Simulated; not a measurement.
# GaP (F-43m): top mode with the field, highest of q along x, y and z against volume, fitted and tested on a withheld row

System: GaP (F-43m), 1 P and 1 Ga in the cell. From the study “Phonons of GaP (F-43m) against volume”.

Method: DFT LDA, scalar-relativistic, plane waves, PAW; PAW set soft_1. Settings shared by all rows: cutoff 420 eV. With the field response the log warns that the k mesh is coarse for the force constants too, so the frequencies are to be taken as unconverged. These are harmonic frequencies at zero temperature: anharmonic shifts, linewidths and thermal expansion are left out. The PAW files were made for PBE; the program adapts parts of them to the functional of the run, but their partial waves stay those of PBE, an approximation that was not tested in this session. Only the zone centre was solved, so an instability at another wavevector cannot show here.

Each row is one cell with its response, relaxed at fixed volume as far as symmetry leaves anything free; energies are extrapolated to zero smearing, and E0 is that at rest; shape and atoms are relaxed in each cell where symmetry leaves them free.

The table, with one value held back:

| volume (Å³/atom) | top mode with the field, highest of q along x, y and z (cm⁻¹) |
| --- | --- |
| 17.63 | 440.95 |
| 18.022 | 431.09 |
| 18.414 | 421.63 |
| 18.806 | ? |
| 19.197 | 403.76 |
| 19.393 | 399.50 |
| 19.589 | 395.31 |
| 19.981 | 387.14 |
| 20.373 | 379.23 |
| 20.765 | 371.55 |

Choose a law, fit it, and give the withheld top mode with the field, highest of q along x, y and z (volume = 18.806 Å³/atom).

**Law.** A mode with a constant Grüneisen parameter γ obeys ln ω = const − γ ln V, a straight line in u = ln(V/19.393). In symbols, ln ω = c0 + c1 u, with top mode with the field, highest of q along x, y and z in cm⁻¹.

**Fit.** Least squares on 9 rows: the means are -0.00811189 for u and 5.99829 for ln ω; the sums about the means are Sxx = 0.0247503 and Sxy = -0.0258637. So c1 = Sxy/Sxx = -1.045 and c0 = 5.99829 − c1 × (-0.00811189) = 5.98981.

| volume (Å³/atom) | u | ln ω | computed | fit | computed − fit |
| --- | --- | --- | --- | --- | --- |
| 17.63 | -0.09531 | 6.0889 | 440.95 | 441.161 | -0.211 |
| 18.022 | -0.073319 | 6.0663 | 431.09 | 431.138 | -0.048 |
| 18.414 | -0.051801 | 6.0441 | 421.63 | 421.552 | 0.078 |
| 19.197 | -0.010158 | 6.0008 | 403.76 | 403.600 | 0.160 |
| 19.393 | 0 | 5.9902 | 399.50 | 399.339 | 0.161 |
| 19.589 | 0.010056 | 5.9797 | 395.31 | 395.164 | 0.146 |
| 19.981 | 0.02987 | 5.9588 | 387.14 | 387.066 | 0.074 |
| 20.373 | 0.049298 | 5.9381 | 379.23 | 379.287 | -0.057 |
| 20.765 | 0.068357 | 5.9177 | 371.55 | 371.808 | -0.258 |

The slope gives γ = −c1 = 1.04: the frequency falls as the cell expands.

**Prediction.** At volume = 18.806 Å³/atom, u = -0.030736, the fit gives ln ω = 6.0219, so the law predicts 412.373 cm⁻¹. The computed value is 412.53 cm⁻¹, 0.157 above the prediction (under 0.1 % of it). The row lies between fitted rows, so this is an interpolation.

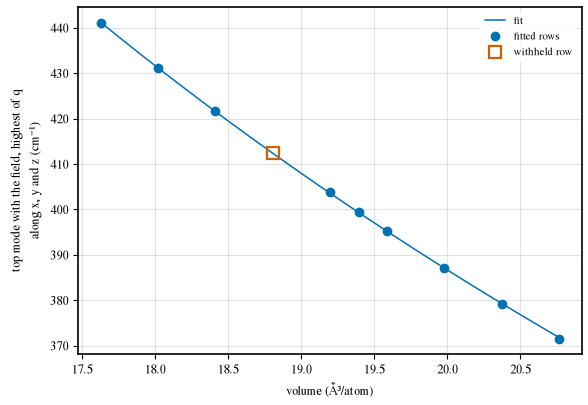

The rows, the fitted law and the withheld row.

Measured cost of this study's runs, whether or not they are used above (LDA, GaP, 2 atoms, cutoff 420 eV), all on 4 threads of Arm Neoverse V1, shared host:

| run | k-mesh | runs | wall time |
| --- | --- | --- | --- |
| cell relaxation | 8×8×8 | 1 | 2.9 s |
| cell relaxation | 12×12×12 | 1 | 2.8 s |
| DFPT phonons and Raman tensors | 12×12×12 | 1 | 1.8 min |
| SCF | 12×12×12 | 9 | 1.1 to 1.2 s each |
| DFPT phonons | 12×12×12 | 9 | 30 to 33 s each |

[Hosts, paths, dates, database ids (printed as entryN), source tags and the programs' standing remarks are cut or masked in the printed files.]
